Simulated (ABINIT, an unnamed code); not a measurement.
## H6PbCBr3N (Pm): bands and cutoff in G0W0 with ABINIT

What does each rung of G0W0 on H6PbCBr3N (Pm) cost, and what does it buy?

Program: ABINIT 10.8.3. Level of theory: PBEsol and many-body steps on it, plane waves. Results are calculated unless marked as measured.

## 1. The starting structure

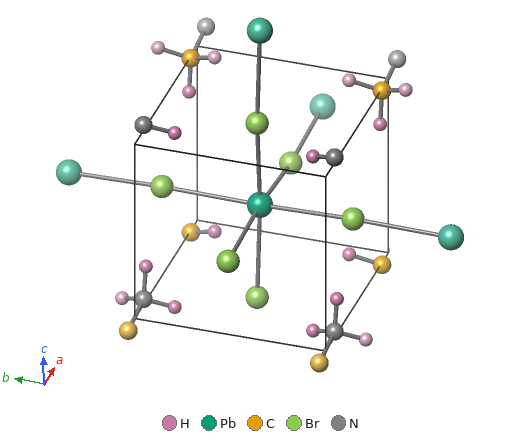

The starting structure, seen from a free direction (hydrogen pink, lead teal, carbon orange, bromine green, nitrogen grey). Some periodic images of atoms are drawn too.

The cell and positions are those that the Materials Project relaxed with its own functionals (PBE, PBE+U or r2SCAN), kept fixed. Spin-orbit coupling is left out unless a step names it.

## 2. Empty states on the mesh, 2×2×2 mesh, 607 bands

This step: ABINIT 10.8.3; DFT, PBEsol, plane waves, norm-conserving pseudopotentials.

The sums over transitions need many empty states on a uniform mesh; this step solves for them.

File run.abi:

```
acell 3*1.0 Angstrom
rprim 
  6.038531000000 -0.000000000000 -0.000000000000
  -0.000000000000 6.059680000000 0.000000000000
  -0.007679000000 0.000000000000 6.128174000000
ntypat 5
znucl 1 82 6 35 7
natom 12
typat 1 1 1 1 1 1 2 3 4 4 4 5
xred 
  0.218258000000 0.862101000000 0.968190000000
  0.177786000000 -0.000000000000 0.198636000000
  0.825095000000 0.851944000000 0.061619000000
  0.869341000000 -0.000000000000 0.811715000000
  0.825095000000 0.148056000000 0.061619000000
  0.218258000000 0.137899000000 0.968190000000
  0.475266000000 0.500000000000 0.477994000000
  0.897311000000 -0.000000000000 0.988520000000
  0.430028000000 0.500000000000 0.972748000000
  0.434852000000 -0.000000000000 0.512708000000
  0.966538000000 0.500000000000 0.440736000000
  0.140606000000 -0.000000000000 0.032465000000
pp_dirpath "pseudos"
pseudos "H.upf, Pb.upf, C.upf, Br.upf, N.upf"
ecut 37
ngkpt 2 2 2
nshiftk 1
shiftk 0 0 0
kptopt 1
chksymbreak 0
iscf -2
irdden 1
istwfk *1
nband 607
nbdbuf 54
tolwfr 1e-09
nstep 60
prtvol 0
indata_prefix "in"
outdata_prefix "out"
tmpdata_prefix "tmp"
```

Started as:

```
$ OMP_NUM_THREADS=1 mpirun -n 16 abinit run.abi > log
```

Numbers of over 12 decimals in the logs are rounded to 6 here.

The log of the run:

```text
.Version 10.8.3 of ABINIT. v10.8.2 released Aug 2026.

 Symmetries : space group Pm (#  6); Bravais mP (primitive monocl.)
[... echo of the input left out ...]
== DATASET  1 ==================================================================
-   mpi_nproc: 16, omp_nthreads: 1 (-1 if OMP is not activated)
-    --> not optimal distribution: autoparal keyword recommended in input file <--

--- !DatasetInfo
iteration_state: {dtset: 1, }
dimensions: {natom: 12, nkpt: 8, mband: 607, nsppol: 1, nspinor: 1, nspden: 1, mpw: 16306, }
cutoff_energies: {ecut:  37.0, pawecutdg:  -1.0, }
[...]
3.71737    3.72042    3.72289    3.72838    3.73245    3.73513    3.74035    3.74465
   3.74576    3.74647    3.74956    3.75369    3.75755    3.76072    3.76253    3.76356
   3.76544    3.76953    3.77255    3.77988    3.78259    3.78583    3.79055
 prteigrs : prtvol=0 or 1, do not print more k-points.

== END DATASET(S) ==============================================================
================================================================================

 -outvars: echo values of variables after computation  --------
            nband         607
             nkpt           8
          spgroup           6
 [... the other variables as echoed above ...]

 Calculation completed.
```

The job ended after 23 min (16 MPI ranks of Intel Xeon 6975P-C (Granite Rapids), shared host; peak memory 3 GiB).

This step gave:

```
gap                                                           : 2.005 eV
k of the valence top                                          : 0.5, 0.5, 0.5
k of the conduction bottom                                    : 0.5, 0.5, 0.5
least direct gap                                              : 2.005 eV
k points computed                                             : 8
lowest point of the top converged band, above the valence top : 95.0434 eV
```

On this mesh the gap is 2.005 eV.

The density comes from a self-consistent run that is not shown.

## 3. Screening, 2×2×2 mesh, 107 bands, screening to 62.6 eV

The RPA dielectric matrix is built and inverted for each q.

This step: RPA screening on PBEsol, plane waves, norm-conserving pseudopotentials.

Changes to run.abi since step 2:

```diff
@@ -30,10 +30,11 @@
 chksymbreak 0
-iscf -2
-irdden 1
 istwfk *1
-nband 607
-nbdbuf 54
-tolwfr 1e-09
-nstep 60
-prtvol 0
+occopt 1
+irdwfk 1
+optdriver 3
+nband 107
+ecuteps 2.3
+inclvkb 2
+awtr 1
+symchi 1
 indata_prefix "in"
```

The log of the run:

```text
.Version 10.8.3 of ABINIT. v10.8.2 released Aug 2026.

 Symmetries : space group Pm (#  6); Bravais mP (primitive monocl.)
[... echo of the input left out ...]
== DATASET  1 ==================================================================
-   mpi_nproc: 16, omp_nthreads: 1 (-1 if OMP is not activated)

--- !DatasetInfo
iteration_state: {dtset: 1, }
dimensions: {natom: 12, nkpt: 8, mband: 107, nsppol: 1, nspinor: 1, nspden: 1, mpw: 16306, }
cutoff_energies: {ecut:  37.0, pawecutdg:  -1.0, }
electrons: {nelect:   8.80000000E+01, charge:   0.00000000E+00, occopt:   1.00000000E+00, tsmear:   1.00000000E-02, }

 SCREENING: Calculation of the susceptibility and dielectric matrices

 Based on a program developped by R.W. Godby, V. Olevano, G. Onida, and L. Reining.
 Incorporated in ABINIT by V. Olevano, G.-M. Rignanese, and M. Torrent.
.Using double precision arithmetic ; gwpc =  8

[... cell and pseudopotentials left out ...]
--------------------------------------------------------------------------------

 ==== K-mesh for the wavefunctions ====
 Number of points in the irreducible wedge :     8
[... list of points left out ...]
 Together with  2 symmetry operations and time-reversal symmetry
 yields     8 points in the full Brillouin Zone.

 ==== Q-mesh for the screening function ====
 Number of points in the irreducible wedge :     8
[... list of points left out ...]
 Together with  2 symmetry operations and time-reversal symmetry
 yields     8 points in the full Brillouin Zone.

 setmesh: FFT mesh size selected  =    40x   40x   40
          total number of points  =        64000

 vcoul_init : cutoff-mode = AUXILIARY_FUNCTION
 q-points for optical limit:   1
     1)      0.000010    0.000020    0.000030

- screening: taking advantage of time-reversal symmetry
- Maximum band index for partially occupied states nbvw = 44
- Remaining bands to be divided among processors   nbcw = 63
- Number of bands treated by each node ~3

 Number of electrons calculated from density =   88.0000; Expected =   88.0000
 average of density, n =  0.058153
 r_s =    1.6012
 omega_plasma =   23.2618 [eV]

 calculating chi0 at frequencies [eV] :
  1    0.000000E+00    0.000000E+00
  2    0.000000E+00    2.326176E+01

--------------------------------------------------------------------------------
  q-point number  1        q = ( 0.000000, 0.000000, 0.000000) [r.l.u.]
--------------------------------------------------------------------------------
[... chi0 elements left out ...]
 For q-point:  0.000010 0.000020 0.000030
  dielectric constant =   6.4622
  dielectric constant without local fields =   7.3099

  Average fulfillment of the sum rule on Im[epsilon] for q-point    1 :     30.89  [%]
[... wings left out ...]
  q-point number  2        q = ( 0.500000, 0.000000, 0.000000) [r.l.u.]
--------------------------------------------------------------------------------
[... chi0 elements left out ...]
  Average fulfillment of the sum rule on Im[epsilon] for q-point    2 :     36.54  [%]

 [... 6 further q-points ...]
```

Elapsed: 41 s, on 16 MPI ranks; peak memory 11 GiB; 11 min of CPU time.

Numbers from this step:

```
ε∞ with local fields, on this mesh, along the program's q direction : 6.462
the same without local fields                                       : 7.310
plasma frequency                                                    : 23.26 eV
plane waves in the screening matrix                                 : 251
```

Local fields lower ε∞ by 12 %. On a Γ-centred mesh this coarse the value itself is usually too large, while a short band sum pulls it down.

## 4. 107 bands, 62.6 eV

The self-energy is evaluated for the states that the input lists, and the levels follow from it, in one-shot runs by the linearised quasiparticle equation.

This step: G0W0 on PBEsol, plane waves, norm-conserving pseudopotentials.

Changes to run.abi since step 3:

```diff
@@ -33,8 +33,17 @@
 irdwfk 1
-optdriver 3
+optdriver 4
 nband 107
+gwcalctyp 0
+ecutsigx 37
+symsigma 1
+nkptgw 2
+kptgw 
+  0.5000000000 0.5000000000 0.5000000000
+  0.0000000000 0.0000000000 0.0000000000
+bdgw 
+  43 46
+  43 46
 ecuteps 2.3
-inclvkb 2
-awtr 1
-symchi 1
+irdscr 1
+ppmodel 1
 indata_prefix "in"
```

The log of the run:

```text
.Version 10.8.3 of ABINIT. v10.8.2 released Aug 2026.

 Symmetries : space group Pm (#  6); Bravais mP (primitive monocl.)
[... echo of the input left out ...]
== DATASET  1 ==================================================================
-   mpi_nproc: 16, omp_nthreads: 1 (-1 if OMP is not activated)

--- !DatasetInfo
iteration_state: {dtset: 1, }
dimensions: {natom: 12, nkpt: 8, mband: 107, nsppol: 1, nspinor: 1, nspden: 1, mpw: 16306, }
cutoff_energies: {ecut:  37.0, pawecutdg:  -1.0, }
electrons: {nelect:   8.80000000E+01, charge:   0.00000000E+00, occopt:   1.00000000E+00, tsmear:   1.00000000E-02, }

 SIGMA: Calculation of the GW corrections

 Based on a program developped by R.W. Godby, V. Olevano, G. Onida, and L. Reining.
 Incorporated in ABINIT by V. Olevano, G.-M. Rignanese, and M. Torrent.
.Using double precision arithmetic ; gwpc =  8

[... cell and pseudopotentials left out ...]
--------------------------------------------------------------------------------

 ==== K-mesh for the wavefunctions ====
 Number of points in the irreducible wedge :     8
[... list of points left out ...]
 Together with  2 symmetry operations and time-reversal symmetry
 yields     8 points in the full Brillouin Zone.

 ==== Q-mesh for screening function ====
 Number of points in the irreducible wedge :     8
[... list of points left out ...]
 Together with  2 symmetry operations and time-reversal symmetry
 yields     8 points in the full Brillouin Zone.

 vcoul_init : cutoff-mode = AUXILIARY_FUNCTION
 q-points for optical limit:   1
     1)      0.000010    0.000020    0.000030
 setmesh: FFT mesh size selected  =    64x   64x   64
          total number of points  =       262144

 Number of electrons calculated from density =   88.0000; Expected =   88.0000
 average of density, n =  0.058153
 r_s =    1.6012
 omega_plasma =   23.2618 [eV]

 === KS Band Gaps ===
  >>>> For spin  1
   Minimum direct gap =   2.0047 [eV], located at k-point      :   0.5000  0.5000  0.5000
   Fundamental gap    =   2.0047 [eV], Top of valence bands at :   0.5000  0.5000  0.5000
                                       Bottom of conduction at :   0.5000  0.5000  0.5000
 SIGMA fundamental parameters:
 PLASMON POLE MODEL  1
 number of plane-waves for SigmaX                16279
 number of plane-waves for SigmaC and W            251
 number of plane-waves for wavefunctions         16279
 number of bands                                   107
 number of independent spin polarizations            1
 number of spinorial components                      1
 number of k-points in IBZ                           8
 number of q-points in IBZ                           8
 number of symmetry operations                       2
 number of k-points in BZ                            8
 number of q-points in BZ                            8
 number of frequencies for dSigma/dE                 9
 frequency step for dSigma/dE [eV]                0.25
 number of omega for Sigma on real axis              0
 max omega for Sigma on real axis  [eV]           0.00
 zcut for avoiding poles [eV]                     0.10

 EPSILON^-1 parameters (SCR file):
 dimension of the eps^-1 matrix on file            251
 dimension of the eps^-1 matrix used               251
 number of plane-waves for wavefunctions         16279
 number of bands                                   107
 number of q-points in IBZ                           8
 number of frequencies                               2
 number of real frequencies                          1
 number of imag frequencies                          1

 matrix elements of self-energy operator (all in [eV])

 Perturbative Calculation

--- !SelfEnergy_ee
iteration_state: {dtset: 1, }
kpoint     : [   0.500,    0.500,    0.500, ]
spin       : 1
KS_gap     :    2.005
QP_gap     :    3.863
Delta_QP_KS:    1.858
data: !SigmaeeData |
     Band     E0 <VxcDFT>   SigX SigC(E0)      Z dSigC/dE  Sig(E)    E-E0       E
       43  -0.462 -14.394 -19.340   3.247   0.789  -0.268 -15.733  -1.339  -1.801
       44   0.350 -15.279 -18.521   2.389   0.805  -0.243 -15.965  -0.686  -0.337
       45   2.354 -10.622  -6.649  -2.544   0.820  -0.220  -9.451   1.172   3.526
       46   2.367 -10.597  -6.591  -2.554   0.820  -0.219  -9.406   1.191   3.558

--- !SelfEnergy_ee
iteration_state: {dtset: 1, }
kpoint     : [   0.000,    0.000,    0.000, ]
spin       : 1
KS_gap     :    5.072
QP_gap     :    7.182
Delta_QP_KS:    2.109
data: !SigmaeeData |
     Band     E0 <VxcDFT>   SigX SigC(E0)      Z dSigC/dE  Sig(E)    E-E0       E
       43  -0.683 -14.002 -18.932   3.250   0.786  -0.273 -15.322  -1.320  -2.003
       44  -0.665 -14.012 -18.929   3.246   0.786  -0.273 -15.325  -1.313  -1.978
       45   4.408  -7.707  -3.909  -2.853   0.842  -0.187  -6.911   0.796   5.204
       46   5.519 -11.746  -7.688  -2.731   0.805  -0.243 -10.678   1.068   6.587

== END DATASET(S) ==============================================================
================================================================================

 -outvars: echo values of variables after computation  --------
           etotal      0.0000000000E+00
            nband         107
             nkpt           8
          spgroup           6
 [... the other variables as echoed above ...]

 Calculation completed.
```

Run time: 5.8 s. Hardware: 16 MPI ranks; peak memory 0.86 GiB; 88 s of CPU time.

Numbers from this step:

```
G0W0 gap on the points computed              : 3.863 eV
starting gap on the mesh                     : 2.005 eV
k of the valence top                         : 0.5, 0.5, 0.5
k of the conduction bottom                   : 0.5, 0.5, 0.5
Z at the valence top                         : 0.805
Z at the conduction bottom                   : 0.82
least direct G0W0 gap on the computed points : 3.863 eV
```

The gap on the mesh goes from 2.00 eV to 3.86 eV, a correction of +1.86 eV.

## 5. Screening, 2×2×2 mesh, 251 bands, screening to 114.3 eV

This step: RPA screening on PBEsol, plane waves, norm-conserving pseudopotentials.

Changes to run.abi since step 4:

```diff
@@ -33,17 +33,8 @@
 irdwfk 1
-optdriver 4
-nband 107
-gwcalctyp 0
-ecutsigx 37
-symsigma 1
-nkptgw 2
-kptgw 
-  0.5000000000 0.5000000000 0.5000000000
-  0.0000000000 0.0000000000 0.0000000000
-bdgw 
-  43 46
-  43 46
-ecuteps 2.3
-irdscr 1
-ppmodel 1
+optdriver 3
+nband 251
+ecuteps 4.2
+inclvkb 2
+awtr 1
+symchi 1
 indata_prefix "in"
```

The log of the run:

```text
.Version 10.8.3 of ABINIT. v10.8.2 released Aug 2026.

 Symmetries : space group Pm (#  6); Bravais mP (primitive monocl.)
[... echo of the input left out ...]
== DATASET  1 ==================================================================
-   mpi_nproc: 16, omp_nthreads: 1 (-1 if OMP is not activated)

--- !DatasetInfo
iteration_state: {dtset: 1, }
dimensions: {natom: 12, nkpt: 8, mband: 251, nsppol: 1, nspinor: 1, nspden: 1, mpw: 16306, }
cutoff_energies: {ecut:  37.0, pawecutdg:  -1.0, }
electrons: {nelect:   8.80000000E+01, charge:   0.00000000E+00, occopt:   1.00000000E+00, tsmear:   1.00000000E-02, }

 SCREENING: Calculation of the susceptibility and dielectric matrices

 Based on a program developped by R.W. Godby, V. Olevano, G. Onida, and L. Reining.
 Incorporated in ABINIT by V. Olevano, G.-M. Rignanese, and M. Torrent.
.Using double precision arithmetic ; gwpc =  8

[... cell and pseudopotentials left out ...]
--------------------------------------------------------------------------------

 ==== K-mesh for the wavefunctions ====
 Number of points in the irreducible wedge :     8
[... list of points left out ...]
 Together with  2 symmetry operations and time-reversal symmetry
 yields     8 points in the full Brillouin Zone.

 ==== Q-mesh for the screening function ====
 Number of points in the irreducible wedge :     8
[... list of points left out ...]
 Together with  2 symmetry operations and time-reversal symmetry
 yields     8 points in the full Brillouin Zone.

 setmesh: FFT mesh size selected  =    45x   45x   45
          total number of points  =        91125

 vcoul_init : cutoff-mode = AUXILIARY_FUNCTION
 q-points for optical limit:   1
     1)      0.000010    0.000020    0.000030

- screening: taking advantage of time-reversal symmetry
- Maximum band index for partially occupied states nbvw = 44
- Remaining bands to be divided among processors   nbcw = 207
- Number of bands treated by each node ~12

 Number of electrons calculated from density =   88.0000; Expected =   88.0000
 average of density, n =  0.058153
 r_s =    1.6012
 omega_plasma =   23.2618 [eV]

 calculating chi0 at frequencies [eV] :
  1    0.000000E+00    0.000000E+00
  2    0.000000E+00    2.326176E+01

--------------------------------------------------------------------------------
  q-point number  1        q = ( 0.000000, 0.000000, 0.000000) [r.l.u.]
--------------------------------------------------------------------------------
[... chi0 elements left out ...]
 For q-point:  0.000010 0.000020 0.000030
  dielectric constant =   6.4374
  dielectric constant without local fields =   7.3549

  Average fulfillment of the sum rule on Im[epsilon] for q-point    1 :     55.39  [%]
[... wings left out ...]
  q-point number  2        q = ( 0.500000, 0.000000, 0.000000) [r.l.u.]
--------------------------------------------------------------------------------
[... chi0 elements left out ...]
  Average fulfillment of the sum rule on Im[epsilon] for q-point    2 :     59.57  [%]

 [... 6 further q-points ...]
```

The job ended after 2.5 min (16 MPI ranks; peak memory 16 GiB).

Numbers from this step:

```yaml
eps_infinity_with_local_fields_on_this_mesh_along_the_program_s_q_direction: 6.437
the_same_without_local_fields: 7.355
plasma_frequency: 23.26 eV
plane_waves_in_the_screening_matrix: 619
```

[end of part 1 of 2]

[Paths, hosts, dates, memory and timing lines, banners, echoed tables and standing remarks are left out of the program output.]

[Logs are printed without paths, hosts, clocks, repeated set-up lines and the standing remarks that a program may print on its own settings, such as how far it seeks lower states.]

[Runs of the session that timed out or met a known fault of the program may be left out.]

[Hosts, paths, dates, database ids (printed as entryN), source tags and the programs' standing remarks are cut or masked in the printed files.]

[G0W0 gaps are taken among the corrected bands and points alone; a level outside them can change the order at an edge.]

[Where the unnamed code stands beside ABINIT at settings called matched, ABINIT's density can come from a denser mesh and the files from another edition; pairs whose starting gaps differed by over 0.03 eV were left out, so agreement reads better than it is.]
